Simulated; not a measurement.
## Free carriers and the phonons of PbSe (Clausthalite, Fm-3m)

Aim: how far do free carriers move the optical modes of PbSe (Clausthalite, Fm-3m)?

Method: DFT LDA, scalar-relativistic, plane waves, PAW; PAW set soft_1.

**1. The starting structure**

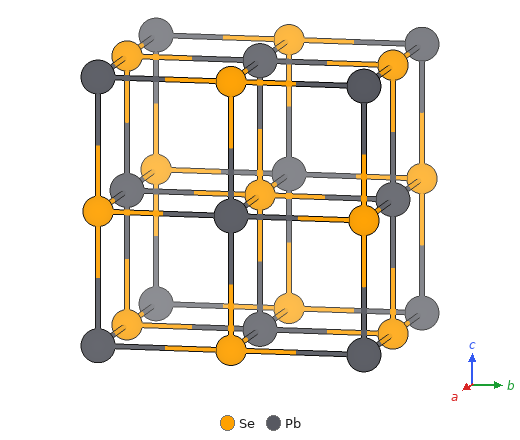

Start, viewed slightly off an axis; selenium orange, lead dark grey. This picture shows the conventional cell, with its axes. Some periodic images of atoms are drawn too.

As a file:

```cif
data_structure
_symmetry_space_group_name_H-M 'Fm-3m'
_symmetry_Int_Tables_number 225
_cell_length_a 6.1213
_cell_length_b 6.1213
_cell_length_c 6.1213
_cell_angle_alpha 90.000
_cell_angle_beta 90.000
_cell_angle_gamma 90.000
_cell_volume 229.37
loop_
_atom_site_label
_atom_site_type_symbol
_atom_site_symmetry_multiplicity
_atom_site_Wyckoff_symbol
_atom_site_fract_x
_atom_site_fract_y
_atom_site_fract_z
_atom_site_occupancy
Se1 Se 4 b 0.50000 0.00000 0.00000 1
Pb1 Pb 4 a 0.00000 0.00000 0.00000 1
```

**2. Relaxation**

The cell and atoms are relaxed, since residual forces and stress would shift the frequencies.

input.yaml

```yaml
crystal:
  lattice:
    - [0.0, 3.06065, 3.06065]
    - [3.06065, 0.0, 3.06065]
    - [3.06065, 3.06065, 0.0]
  atoms:
    - { symbol: Se, position: [0.5, 0.5, 0.5] }
    - { symbol: Pb, position: [0.0, 0.0, 0.0] }
kpoints:
  mp_grid: { grid: [10, 10, 10] }
hamiltonian:
  xc: lda
  pseudopotentials: { kind: paw, paw: { folder: soft_1 }, xc_functional: pbe }
scf:
  occupations: { method: gaussian, width: 0.01 }
output:
  forces: true
  stress: true
  eigenvalues: true
relax:
  adjacent_minimum: "off"
  f_tol: 0.005
  max_steps: 80
  cell: { stress_tol: 0.05 }
```

Run with:

```bash
> dft run input.yaml --threads 4 --pin off --max-ram 16384MiB --backend cpu --events-out ev --progress --plain --runs-dir out
```

Numbers of over 12 decimals in the logs are rounded to 6 here.

Log:

```text
Engine: dft, aarch64-unknown-linux-gnu
Pseudopotentials: kind: paw
Pseudopotential: Se, paw, valence charge 16, recommended cutoff 420 eV (normal), soft_1/Se.paw
Pseudopotential: Pb, paw, valence charge 14, recommended cutoff 420 eV (normal), soft_1/Pb.paw
Functional definition: SPW92
  exchange = slater_x
  correlation = pw_c
Crystal: 2 atoms, lattice volume = 57.342 Å³
Basis set: ecut = 420 eV, 1139 PW (Γ)
Bands: 19, of which v1, the nominal top of the filled ones, is band 15 counted from 1 (14 counted from 0)
Symmetry: 48 space group operations
Space group: Fm-3m (ITA 225), of the structure as read, at distance tolerance 3.9e-5 Å
k-points: 47 of 1000
Non-local potential: Se, projectors of the file, l = 0: 2, l = 1: 2, l = 2: 3, l = 3: 1
Non-local potential: Pb, projectors of the file, l = 0: 2, l = 1: 2, l = 2: 2, l = 3: 1
PAW form: soft (Blöchl's): semilocal exchange-correlation on the pseudo side does not see the compensation charge
PAW frozen core: Se, regenerated for the run's functional, and the local potential with it (the file was generated under x = pbe(κ = 0.804, μ = 0.219515), c = pbe(β = 0.066725))
PAW frozen core: Pb, regenerated for the run's functional, and the local potential with it (the file was generated under x = pbe(κ = 0.804, μ = 0.219515), c = pbe(β = 0.066725))
PAW one-centre angular grid: Se, 590 points (default); XC on 64 Gauss nodes
PAW one-centre angular grid: Pb, 590 points (default); XC on 64 Gauss nodes
Initial density: superposition of atomic densities (chi_scale 0.1, normalization cell, long waves kept (reshape's long-wave potential 0.00 eV rms))
Initial wavefunctions: pseudopotential atomic-orbital guess
Functional: x = slater, c = lda
SCF iter   1: F=—  HF=-16988.541381 eV  |F-HF|=—  |Δ(HF+E_count)|=         —  Δρ=2.02e-2  dr2=3.73e-1  ethr=3.10e-3  ⟨swp⟩=6.9  Hψ=4477  notcnv=0
preconditioner: auto → none  [insulator: Δε(μ)=0.396 eV  Ē_g=15.143 eV  σ=0.010 eV  W_gap=1.00  n_scr=14 (ndim 8)  ℏωp=21.9 eV  f_vac=0.000  D(μ)=0.00/eV (n_scr^D=0)  ε∞_Penn≈3.1]
SCF iter   2: F=—  HF=-16988.459046 eV  |F-HF|=—  |Δ(HF+E_count)|=   8.23e-2  Δρ=9.71e-3  dr2=8.27e-2  ethr=1.24e-3  ⟨swp⟩=2.0  Hψ=1438  notcnv=0
SCF iter   3: F=—  HF=-16988.437164 eV  |F-HF|=—  |Δ(HF+E_count)|=   2.19e-2  Δρ=9.03e-4  dr2=3.10e-4  ethr=2.76e-4  ⟨swp⟩=2.5  Hψ=1257  notcnv=0
SCF iter   4: F=—  HF=-16988.436966 eV  |F-HF|=—  |Δ(HF+E_count)|=   1.98e-4  Δρ=2.96e-4  dr2=1.93e-5  ethr=1.03e-6  ⟨swp⟩=2.0  Hψ=2034  notcnv=0
SCF iter   5: F=—  HF=-16988.436966 eV  |F-HF|=—  |Δ(HF+E_count)|=   6.59e-7  Δρ=8.78e-5  dr2=2.52e-6  ethr=6.45e-8  ⟨swp⟩=2.0  Hψ=1598  notcnv=0
SCF iter   6: F=-16988.436965 eV  HF=-16988.436965 eV  |F-HF|=2.28e-8  |Δ(HF+E_count)|=   4.07e-7  Δρ=1.97e-5  dr2=6.30e-8  ethr=3.33e-10  ⟨swp⟩=4.3  Hψ=4685  notcnv=0
SCF 1 converged in 6 iterations: F = -16988.436965 eV  dr2 = 6.30e-8
  greatest PAW one-centre occupation: 1.000 electrons in one spin orbital (limit 2), on the Se atom at site 0 (counted from 0), in its partial waves of l = 2
relax step   1: F+E_penalty+E_count = -16988.43696518 eV  Δ(F+E_penalty+E_count) = +0.000e0 eV  max|allowed force component| = 1.282e-30 eV/Å  Δτ_max = 0.0000 Å  P = -2.100 GPa  Ω = 57.342 Å³  (6 SCF iters, dr2 threshold 1.00e-7 eV, accepted)
Crystal: 2 atoms, lattice volume = 53.999 Å³
Basis set: ecut = 420 eV, 1067 PW (Γ)
Initial density: handed on by an earlier stage of this run
Initial wavefunctions: those handed on with the density
iter 1 solved again at ethr=4.56e-6 eV; its pass at ethr=3.10e-3 eV (dr2=1.37e-3 eV) is discarded
SCF iter   1: F=—  HF=-16988.448494 eV  |F-HF|=—  |Δ(HF+E_count)|=         —  Δρ=1.33e-3  dr2=1.29e-3  ethr=4.56e-6  ⟨swp⟩=2.5  Hψ=6012  notcnv=0
preconditioner: auto → none  [insulator: Δε(μ)=0.017 eV  Ē_g=15.415 eV  σ=0.010 eV  W_gap=0.77  n_scr=14 (ndim 8)  ℏωp=22.6 eV  f_vac=0.009  D(μ)=0.44/eV (n_scr^D=0)  ε∞_Penn≈3.1]
SCF iter   2: F=—  HF=-16988.448200 eV  |F-HF|=—  |Δ(HF+E_count)|=   2.93e-4  Δρ=6.54e-4  dr2=2.88e-4  ethr=4.31e-6  ⟨swp⟩=2.0  Hψ=1108  notcnv=0
SCF iter   3: F=—  HF=-16988.448139 eV  |F-HF|=—  |Δ(HF+E_count)|=   6.10e-5  Δρ=9.21e-5  dr2=2.66e-6  ethr=9.59e-7  ⟨swp⟩=2.0  Hψ=1265  notcnv=0
SCF iter   4: F=—  HF=-16988.448138 eV  |F-HF|=—  |Δ(HF+E_count)|=   1.73e-6  Δρ=3.11e-5  dr2=1.71e-7  ethr=8.88e-9  ⟨swp⟩=2.0  Hψ=1598  notcnv=0
iter 5 did not close the SCF: its close was put off for the readings that it lacked (scf_convergence_deferred on its scf_iter line)
SCF iter   5: F=-16988.448138 eV  HF=-16988.448138 eV  |F-HF|=3.79e-9  |Δ(HF+E_count)|=   2.04e-8  Δρ=3.08e-6  dr2=2.77e-9  ethr=5.71e-10  ⟨swp⟩=2.0  Hψ=1598  notcnv=0
SCF iter   6: F=-16988.448138 eV  HF=-16988.448138 eV  |F-HF|=2.44e-10  |Δ(HF+E_count)|=   1.87e-9  Δρ=8.12e-7  dr2=3.59e-10  ethr=9.24e-12  ⟨swp⟩=1.0  Hψ=2697  notcnv=0
SCF 2 converged in 6 iterations: F = -16988.448138 eV  dr2 = 3.59e-10
relax step   2: F+E_penalty+E_count = -16988.44813767 eV  Δ(F+E_penalty+E_count) = -1.117e-2 eV  max|allowed force component| = 2.432e-30 eV/Å  Δτ_max = 0.0000 Å  P = +1.199 GPa  Ω = 53.999 Å³  energy of the carried Pulay correction = +5.148e-4 eV  (6 SCF iters, dr2 threshold 2.00e-7 eV, accepted)
Crystal: 2 atoms, lattice volume = 55.168 Å³
iter 1 solved again at ethr=8.09e-7 eV; its pass at ethr=3.10e-3 eV (dr2=2.43e-4 eV) is discarded
SCF iter   1: F=—  HF=-16988.452308 eV  |F-HF|=—  |Δ(HF+E_count)|=         —  Δρ=5.00e-4  dr2=1.90e-4  ethr=8.09e-7  ⟨swp⟩=2.5  Hψ=6151  notcnv=0
preconditioner: auto → none  [insulator: Δε(μ)=0.059 eV  Ē_g=15.321 eV  σ=0.010 eV  W_gap=1.00  n_scr=14 (ndim 8)  ℏωp=22.4 eV  f_vac=0.016  D(μ)=0.00/eV (n_scr^D=0)  ε∞_Penn≈3.1]
SCF iter   2: F=—  HF=-16988.452265 eV  |F-HF|=—  |Δ(HF+E_count)|=   4.29e-5  Δρ=2.44e-4  dr2=3.25e-5  ethr=6.34e-7  ⟨swp⟩=2.0  Hψ=1240  notcnv=0
SCF iter   3: F=—  HF=-16988.452261 eV  |F-HF|=—  |Δ(HF+E_count)|=   4.26e-6  Δρ=1.05e-4  dr2=6.91e-6  ethr=1.08e-7  ⟨swp⟩=2.9  Hψ=1590  notcnv=0
SCF iter   4: F=-16988.452260 eV  HF=-16988.452260 eV  |F-HF|=3.78e-10  |Δ(HF+E_count)|=   8.38e-7  Δρ=1.61e-5  dr2=5.73e-8  ethr=6.67e-10  ⟨swp⟩=4.5  Hψ=4219  notcnv=0
SCF 3 converged in 4 iterations: F = -16988.452260 eV  dr2 = 5.73e-8
relax step   3: F+E_penalty+E_count = -16988.45225967 eV  Δ(F+E_penalty+E_count) = -4.122e-3 eV  max|allowed force component| = 1.762e-29 eV/Å  Δτ_max = 0.0000 Å  P = -0.031 GPa  Ω = 55.168 Å³  energy of the carried Pulay correction = +3.297e-4 eV  (4 SCF iters, dr2 threshold 2.00e-7 eV, accepted)
Initial wavefunctions: pseudopotential atomic-orbital guess (no wavefunctions were taken with the density)
iter 1 solved again at ethr=5.82e-8 eV; its pass at ethr=3.10e-3 eV (dr2=1.74e-5 eV) is discarded
SCF iter   1: F=—  HF=-16988.451942 eV  |F-HF|=—  |Δ(HF+E_count)|=         —  Δρ=4.30e-5  dr2=1.65e-7  ethr=5.82e-8  ⟨swp⟩=3.5  Hψ=7320  notcnv=0
preconditioner: auto → none  [insulator: Δε(μ)=0.058 eV  Ē_g=15.325 eV  σ=0.010 eV  W_gap=1.00  n_scr=14 (ndim 8)  ℏωp=22.4 eV  f_vac=0.016  D(μ)=0.00/eV (n_scr^D=0)  ε∞_Penn≈3.1]
SCF iter   2: F=—  HF=-16988.451942 eV  |F-HF|=—  |Δ(HF+E_count)|=   3.26e-7  Δρ=2.13e-5  dr2=3.99e-8  ethr=5.48e-10  ⟨swp⟩=2.0  Hψ=1595  notcnv=0
SCF iter   3: F=—  HF=-16988.451942 eV  |F-HF|=—  |Δ(HF+E_count)|=   3.03e-8  Δρ=4.87e-6  dr2=8.09e-9  ethr=1.33e-10  ⟨swp⟩=2.1  Hψ=1113  notcnv=0
SCF iter   4: F=—  HF=-16988.451942 eV  |F-HF|=—  |Δ(HF+E_count)|=  6.29e-10  Δρ=1.29e-6  dr2=1.03e-9  ethr=2.70e-11  ⟨swp⟩=2.8  Hψ=1532  notcnv=0
SCF iter   5: F=-16988.451942 eV  HF=-16988.451942 eV  |F-HF|=1.46e-11  |Δ(HF+E_count)|=  2.95e-10  Δρ=2.67e-7  dr2=1.83e-11  ethr=1.00e-12  ⟨swp⟩=4.9  Hψ=4870  notcnv=0
SCF 4 converged in 5 iterations: F = -16988.451942 eV  dr2 = 1.83e-11
relax step   4: F+E_penalty+E_count = -16988.45194164 eV  Δ(F+E_penalty+E_count) = +3.180e-4 eV  max|allowed force component| = 1.341e-29 eV/Å  Δτ_max = 0.0000 Å  P = -0.033 GPa  Ω = 55.168 Å³  stress off target by 3.26e-2 GPa  SCF on the basis re-selected at this cell (its energy is not comparable with the rows above)  (5 SCF iters)
basis re-selected at this cell: Δ(F+E_penalty+E_count) = +3.180e-4 eV, ΔP = -0.001 GPa vs the last step (what re-selecting the basis moved, of the pressure what is left beyond the Pulay correction that the steps carried, after the strain that the cell walked since its last selection, with what the two solves' SCF thresholds leave and, on support functions, any second-order correction that the steps lacked; it is no m [...]
SCF converged after 5 iterations
Free energy (F): -16988.451942 eV
Harris-Foulkes:  -16988.451942 eV  (|F-HF|=1.46e-11)
Internal energy: -16988.451942 eV  (E = F + TS)
E sigma→0 (E₀):  -16988.451942 eV
Fermi energy:    9.288013 eV
--- Per-component energies (eV) ---
  E_band       = -423.557680
  E_kinetic    = 404.605412
  E_local      = -3666.318027  (includes V_loc(G=0)·N_el)
  E_nonlocal   = -40.968611
  E_hartree    = 1786.495415
  E_xc         = -290.401987
  E_vxc        = -230.887854  (∫ρ·V_xc dr)
  E_paw        = -12133.242461  (= ΣΔE_a)
  E_vpaw       = -462.978955  (= ΣTr[D̂ρ^β])
  E_aug_tail   = -0.000354  (compensation charges beyond the density's cutoff)
  E_ewald      = -3050.761065
  E_core_change = 2.139736  (= ΣΔE_core)
  E_smearing   = -0.000000  (= −TS)
  E_closure    = -0.000000  (closes the sum)
  Σ components = -16988.451942   (vs F -16988.451942, Δ=0.00e0)
--- Forces (eV/Å), atoms counted from 1 ---
  atom   1  Se    -0.00000000     0.00000000     0.00000000
  atom   2  Pb    -0.00000000     0.00000000    -0.00000000
  max |Σ_I F_I| component: 4.47e-29 eV/Å
--- Stress (GPa, compression-positive) ---
       -0.032648      -0.000000      -0.000000
        0.000000      -0.032648       0.000000
       -0.000000       0.000000      -0.032648
  P = ⅓ Tr σ = -0.0326 GPa (-0.326 kbar)
--- Band table (eV; the first three rows and the last of 47) ---
  k-point 0: bands = [... 11 lower, 2.8590, 7.2143, 7.2143, 7.2143, 13.9346, 13.9346, 13.9346, 15.6754]
  k-point 1: bands = [... 11 lower, 2.5700, 7.2432, 7.2432, 7.4195, 13.1387, 13.4451, 13.4451, 15.4965]
  k-point 2: bands = [... 11 lower, 1.8774, 7.3292, 7.3292, 7.8706, 11.8747, 12.5163, 12.5163, 15.4695]
  k-point 46: bands = [... 11 lower, 1.0245, 4.4480, 5.0020, 7.9898, 11.4909, 13.7529, 14.5167, 16.2368]
--- Relaxed structure (3 steps of the walk, 3 accepted, 1 SCFs on fresh bases) ---
  F+E_penalty+E_count = -16988.45194164 eV   max|allowed force component| = 1.341e-29 eV/Å   (the final SCF, on the basis selected at the relaxed cell)
  cell:  # Å, volume = 55.1677 Å³
    - [0, 3.021470, 3.021470]
    - [3.021470, 0, 3.021470]
    - [3.021470, 3.021470, 0]
  atoms:
    - { symbol: Se, position: [0.500000, 0.500000, 0.500000] }
    - { symbol: Pb, position: [0, 0, 0] }
```

It took 3.3 s on 4 threads of Arm Neoverse V1, shared host; peak memory 0.38 GiB; 11 s of CPU time.

The steps of the relaxation:

```csv
step,energy less that of the first step (eV),largest force component (eV/Å),pressure (GPa),volume (Å³)
1,0.0000,0.0000,-2.10,57.34
2,-0.0112,0.0000,1.20,54.00
3,-0.0153,0.0000,-0.03,55.17
4*,-0.0150,0.0000,-0.03,55.17
```

Relaxation steps marked * repeat the geometry before them on a plane-wave basis chosen anew for their cell, so energy and pressure can jump there.

The run keeps the 48 symmetry operations that it works with, so distortions that break them were not tested.

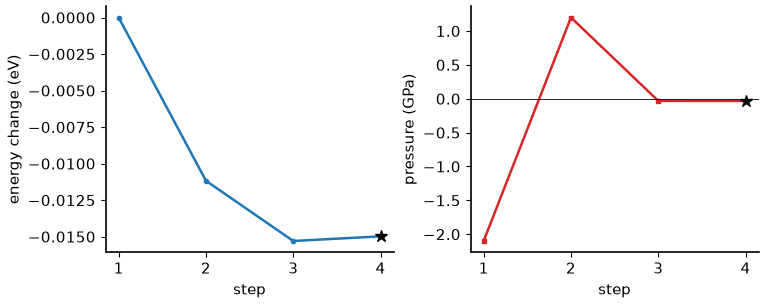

Energy and pressure along the relaxation. Stars mark steps on a basis chosen anew.

```csv
"conventional cell, symmetrised",before,after,change
a (Å),6.121,6.043,-1.3 %
b (Å),6.121,6.043,-1.3 %
c (Å),6.121,6.043,-1.3 %
volume (Å³/atom),28.67,27.58,-3.8 %
```

The relaxed structure:

```xyz
2
Lattice="0.0000 3.0215 3.0215 3.0215 0.0000 3.0215 3.0215 3.0215 0.0000" Properties=species:S:1:pos:R:3 pbc="T T T"
Se    3.0215    3.0215    3.0215
Pb    0.0000    0.0000    0.0000
```

This step gave:

| Property | Result |
| --- | --- |
| pressure | -0.03265 GPa |
| volume per atom | 27.58 Å³ |
| gap on the k-mesh | 0.05845 eV |

In this step the volume went from 28.67 to 27.58 Å³/atom.

**3. Tight relaxation**

Phonons need small forces and stress, so the relaxation is finished with tight tolerances on 12×12×12 k points.

input.yaml, the sections that differ from step 2:

```yaml
crystal:
  lattice:
    - [0.0, 3.0214696022, 3.0214696022]
    - [3.0214696022, 0.0, 3.0214696022]
    - [3.0214696022, 3.0214696022, 0.0]
  atoms:
    - { symbol: Se, position: [0.5, 0.5, 0.5] }
    - { symbol: Pb, position: [0.0, 0.0, 0.0] }
kpoints:
  mp_grid: { grid: [12, 12, 12] }
relax:
  adjacent_minimum: "off"
  f_tol: 0.001
  max_steps: 60
  cell: { stress_tol: 0.01 }
# hamiltonian, scf, output: as in step 2
```

Log:

```text
[...]
Crystal: 2 atoms, lattice volume = 55.168 Å³
Basis set: ecut = 420 eV, 1067 PW (Γ)
Bands: 19, of which v1, the nominal top of the filled ones, is band 15 counted from 1 (14 counted from 0)
Symmetry: 48 space group operations
[...]
k-points: 72 of 1728
[...]
k-point 71: bands = [... 11 lower, 0.9759, 4.7181, 4.7181, 8.4065, 11.0081, 14.1517, 14.1517, 16.9940]
--- Relaxed structure (3 steps of the walk, 3 accepted, 1 SCFs on fresh bases) ---
[...]
cell:  # Å, volume = 55.1400 Å³
    - [0, 3.020964, 3.020964]
    - [3.020964, 0, 3.020964]
    - [3.020964, 3.020964, 0]
  atoms:
    - { symbol: Se, position: [0.5, 0.5, 0.5] }
    - { symbol: Pb, position: [0, 0, 0] }
[key lines of the parts left out:]
SCF converged after 4 iterations
Free energy (F): -16988.451681 eV
Fermi energy:    9.296223 eV
P = ⅓ Tr σ = -0.0001 GPa (-0.001 kbar)
```

Wall time 4.2 s (4 threads); peak memory 0.39 GiB.

Little changed from the start: no atom moved by 0.005 Å and no cell edge by 0.1 %.

Numbers from this step:

```yaml
pressure: -8.40e-5 GPa
volume_per_atom: 27.57 Å³
gap_on_the_k_mesh: 0.05652 eV
```

The forces vanish by symmetry and the pressure is 0.000 GPa, within the tolerances set. The cell now holds 27.57 Å³/atom.

**4. Ground state of a member: no carriers**

The cell of the neutral crystal is kept with no carriers. The bands are sampled on 30×30×30 points with Fermi-Dirac filling of 0.03 eV.

input.yaml, the sections that differ from step 3:

```yaml
crystal:
  lattice:
    - [0.0, 3.0209637457, 3.0209637457]
    - [3.0209637457, 0.0, 3.0209637457]
    - [3.0209637457, 3.0209637457, 0.0]
  atoms:
    - { symbol: Se, position: [0.5, 0.5, 0.5] }
    - { symbol: Pb, position: [0.0, 0.0, 0.0] }
kpoints:
  mp_grid: { grid: [30, 30, 30] }
scf:
  occupations: { method: fermi_dirac, width: 0.03 }
# hamiltonian, output: as in step 3
# relax: removed
```

Log:

```text
[...]
Crystal: 2 atoms, lattice volume = 55.140 Å³
Basis set: ecut = 420 eV, 1067 PW (Γ)
Bands: 19, of which v1, the nominal top of the filled ones, is band 15 counted from 1 (14 counted from 0)
Symmetry: 48 space group operations
[...]
k-points: 752 of 27000
[...]
SCF iter   1: F=—  HF=-16988.548528 eV  |F-HF|=—  |Δ(HF+E_count)|=         —  Δρ=2.02e-2  dr2=3.40e-1  ethr=3.10e-3  ⟨swp⟩=6.8  Hψ=72567  notcnv=0
[...]
SCF iter   6: F=-16988.451620 eV  HF=-16988.451620 eV  |F-HF|=3.41e-8  |Δ(HF+E_count)|=   5.21e-7  Δρ=2.03e-5  dr2=6.68e-8  ethr=3.33e-10  ⟨swp⟩=3.7  Hψ=71340  notcnv=0
SCF 1 converged in 6 iterations: F = -16988.451620 eV  dr2 = 6.68e-8
[...]
SCF converged after 6 iterations
Free energy (F): -16988.451620 eV
[...]
Internal energy: -16988.451603 eV  (E = F + TS)
E sigma→0 (E₀):  -16988.451612 eV
Entropy (-TS):   -0.000017 eV (-0.009 meV/atom)
Fermi energy:    9.294189 eV
[...]
--- Stress (GPa, compression-positive) ---
       -0.002642       0.000000       0.000000
        0.000000      -0.002642      -0.000000
        0.000000      -0.000000      -0.002642
  P = ⅓ Tr σ = -0.0026 GPa (-0.026 kbar)
--- Band table (eV; the first three rows and the last of 752) ---
  k-point 0: bands = [... 11 lower, 2.8684, 7.2207, 7.2207, 7.2207, 13.9442, 13.9442, 13.9442, 15.6829]
  k-point 1: bands = [... 11 lower, 2.8342, 7.2239, 7.2239, 7.2455, 13.8299, 13.8805, 13.8805, 15.6535]
  k-point 2: bands = [... 11 lower, 2.7349, 7.2335, 7.2335, 7.3168, 13.5360, 13.7056, 13.7056, 15.5822]
  k-point 751: bands = [... 11 lower, 0.9821, 4.6260, 4.8129, 8.3531, 11.0707, 14.0221, 14.2795, 16.7288]
```

It took 8.7 s on 4 threads; peak memory 0.83 GiB.

The forces vanish by symmetry.

[end of part 1 of 2]

[Logs are printed without paths, hosts, clocks, repeated set-up lines and the standing remarks that a program may print on its own settings, such as how far it seeks lower states.]

[Hosts, paths, dates, database ids (printed as entryN), source tags and the programs' standing remarks are cut or masked in the printed files.]
